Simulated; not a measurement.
# Bands by layer and vacuum level of the (001) face of hcp Tl (6-atom slab), part 4 of 4

Aim: the bands that angle-resolved photoemission would see on the (001) face of hcp Tl (6-atom slab), and the vacuum level.

DFT, PBEsol, plane-wave PAW, default files, scalar-relativistic (the session's first sound run).

So far, work function, upper face (eV): step 3 (relaxing the atoms, PBEsol) 3.74; step 4 (layer-resolved bands, DOS and potential, PBEsol) 3.74; step 5 (with spin–orbit coupling, PBEsol spin-orbit) 3.86; step 6 (with RPBE) 3.48.

**7. Constant-energy maps (continued)**

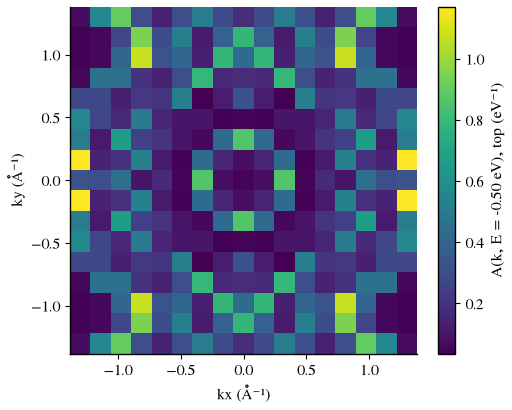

A(k, E = -0.50 eV), top over kx and ky. Zero: Fermi level; centre [0, 0, 0]; axes [1, 0, 0], [0, 1, 0].

Levels are drawn here with a half width of 0.1 eV, so heights of A(k,E) don't compare between steps with other widths.

In the map at +0.00 eV the intensity peaks 1.39 Å⁻¹ from the map's centre (the map runs past the first zone), and 33 % of the points pass 30 % of that peak; the grid step of 0.16 Å⁻¹ is coarse against sharp contours.

**8. Spin texture**

This step: DFT, PBEsol, plane-wave PAW, default files, with spin-orbit coupling.

Spinor states on a small grid round the zone centre. With an inversion centre and no moments every level is a pair of opposite spins, so no net spin is expected.

File input.yaml:

```yaml
crystal:
  lattice:
    - [3.456, 0.0, 0.0]
    - [-1.728, 2.9929837955, 0.0]
    - [0.0, 0.0, 29.8125]
  atoms:
    - { symbol: Tl, position: [0.3333333333, 0.6666666667, 0.7304164963] }
    - { symbol: Tl, position: [0.6666666667, 0.3333333333, 0.6376499576] }
    - { symbol: Tl, position: [0.3333333333, 0.6666666667, 0.546331237] }
    - { symbol: Tl, position: [0.6666666667, 0.3333333333, 0.453668763] }
    - { symbol: Tl, position: [0.3333333333, 0.6666666667, 0.3623500424] }
    - { symbol: Tl, position: [0.6666666667, 0.3333333333, 0.2695835037] }
kpoints:
  mp_grid: { grid: [12, 12, 1] }
  band_path:
    path:
      - [-0.2200158, -0.0805314, 0.0]
      - [-0.1650118, -0.1080333, 0.0]
      - [-0.1100079, -0.1355353, 0.0]
      - [-0.0550039, -0.1630373, 0.0]
      - [0.0, -0.1905393, 0.0]
      - [0.0550039, -0.2180412, 0.0]
      # [... 73 more points ...]
      - [0.1650118, 0.1080333, 0.0]
      - [0.2200158, 0.0805314, 0.0]
    npoints: 1
scf:
  occupations: { method: fermi_dirac, width: 0.05 }
  n_extra_bands: 22
hamiltonian:
  xc: pbesol
  pseudopotentials: { kind: paw_fr }
output:
  forces: true
  write_potential: true
  volumetric_format: []
  fatbands: true
magnetization:
  noncollinear: true
  spin_orbit: true
```

Started as:

```
dft run input.yaml --threads 2 --pin off --max-ram 6144MiB --backend cpu --events-out ev --progress --plain --runs-dir out
```

Numbers of over 12 decimals in the logs are rounded to 6 here.

The program printed:

```text
[...]
Crystal: 6 atoms, lattice volume = 308.373 Å³
Basis set: ecut = 420 eV, 5961 PW (Γ), exchange–correlation on 48×48×400 points (8 copies of the dense FFT grid, shifted against one another)
Bands: 100, of which v1, the nominal top of the filled ones, is band 78 counted from 1 (77 counted from 0)
Symmetry: 12 space group operations + 12 with time reversal
[...]
k-points: 19 of 144
Projection manifold: j_resolved (fully-relativistic pseudo-atomic orbitals)
[...]
SCF iter   9: F=-67983.547464 eV  HF=-67983.547464 eV  |F-HF|=9.87e-9  |Δ(HF+E_count)|=   1.65e-7  Δρ=1.74e-6  dr2=1.76e-8  dr2_m=0.00e0 (ungated)  ethr=1.28e-10  |M|=0.00e0 ∫|m|=0.00e0 μB  |m|>n=0.0e0 m-floor=0.0e0 τ_xc=0.0e0  ⟨swp⟩=18.9  Hψ=8089  notcnv=0
SCF 1 converged in 9 iterations: F = -67983.547464 eV  dr2 = 1.76e-8
[...]
SCF converged after 9 iterations
Magnetization: |M| = 0.0000 μB,  M = (+0.0000, +0.0000, +0.0000) μB
Absolute magnetization: 0.0000 μB (∫|m|)
  site 0: m = (+0.0000, +0.0000, +0.0000) μB, |m| = 0.0000 μB  (R = 1.41 Å)
  site 1: m = (+0.0000, +0.0000, +0.0000) μB, |m| = 0.0000 μB  (R = 1.39 Å)
  site 2: m = (+0.0000, +0.0000, +0.0000) μB, |m| = 0.0000 μB  (R = 1.39 Å)
  site 3: m = (+0.0000, +0.0000, +0.0000) μB, |m| = 0.0000 μB  (R = 1.39 Å)
  site 4: m = (+0.0000, +0.0000, +0.0000) μB, |m| = 0.0000 μB  (R = 1.39 Å)
  site 5: m = (+0.0000, +0.0000, +0.0000) μB, |m| = 0.0000 μB  (R = 1.41 Å)
Free energy (F): -67983.547464 eV
[...]
Internal energy: -67983.524104 eV  (E = F + TS)
E sigma→0 (E₀):  -67983.535784 eV
Entropy (-TS):   -0.023361 eV (-3.893 meV/atom)
Fermi energy:    3.917308 eV
[...]
--- Forces (eV/Å), atoms counted from 1 ---
  atom   1  Tl    -0.00000000    -0.00000000    -0.05223995
  atom   2  Tl     0.00000000    -0.00000000     0.02240151
  atom   3  Tl    -0.00000000     0.00000000     0.03110167
  atom   4  Tl     0.00000000    -0.00000000    -0.03110167
  atom   5  Tl     0.00000000     0.00000000    -0.02240151
  atom   6  Tl     0.00000000     0.00000000     0.05223995
  max |Σ_I F_I| component: 1.04e-17 eV/Å
--- Band table (eV; the first three rows and the last of 19) ---
  k-point 0: bands = [... 74 lower, 3.0410, 3.0410, 4.8655, 4.8655, 6.6028, 6.6028, 7.4510, 7.4510, ... 18 higher]
  k-point 1: bands = [... 74 lower, 3.1689, 3.1689, 4.9657, 4.9657, 6.6876, 6.6876, 7.5583, 7.5583, ... 18 higher]
  k-point 2: bands = [... 74 lower, 3.5325, 3.5325, 5.2235, 5.2235, 6.8537, 6.8537, 7.8222, 7.8222, ... 18 higher]
  k-point 18: bands = [... 74 lower, 2.9790, 2.9790, 3.0421, 3.0421, 3.4036, 3.4036, 3.7628, 3.7628, ... 18 higher]
```

The job ended after 9.7 min (2 threads of Arm Neoverse V1, shared host; peak memory 2.6 GiB; 19 min of CPU time).

Numbers from this step:

- free energy: -67983.5475 eV
- energy at zero smearing: -67983.5358 eV
- smearing term TS: 0.02336 eV
- Fermi energy: 3.917 eV
- work function, upper face: 3.857 eV
- work function, lower face: 3.857 eV

The spin that the program lists for each member of a degenerate pair is arbitrary, and the pair's sum vanishes, so no texture is drawn.

**9. Summary of results**

- work function: 3.74 eV

The Fermi level of the (001) face of hcp Tl (6-atom slab) lies 3.74 eV below the vacuum. No level with weight over 0.3 between −3.0 and 3.0 eV at the labelled points has over 36 % of its weight in the top region and under 6 % in the middle, the test used here for a surface state; levels near these limits can still be surface states of a thicker slab. At 21.2 eV the valence spectrum has its highest listed peaks within 9.75 eV at 0.7 eV (Tl 6p) and 4.6 eV (Tl 6s). At 1486.7 eV the valence spectrum has its highest listed peak within 13 eV at 11.4 eV (Tl 5d). The shell named is the one with most of the intensity, cross sections included, not always the one with most states there. With spin-orbit coupling on, the work function moves from 3.74 to 3.86 eV. With RPBE, the work function moves from 3.74 to 3.48 eV. Semilocal functionals put filled localised shells such as Tl 5d too near the top of the filled states. Small or evenly spaced maxima in the DOS and spectra can be ripples of the k-mesh or the slab's few quantum-well levels. The slab's own atoms span 13.7 Å, so bulk bands appear as a few quantum-well levels, and states of the two faces can mix.

[Logs are printed without paths, hosts, clocks, repeated set-up lines and the standing remarks that a program may print on its own settings, such as how far it seeks lower states.]

[Hosts, paths, dates, database ids (printed as entryN), source tags and the programs' standing remarks are cut or masked in the printed files.]

[Maps of the electrostatic potential energy from the program leave out the sawtooth potential of an applied field or a dipole correction, so their vacuum need not be flat; work functions include it.]
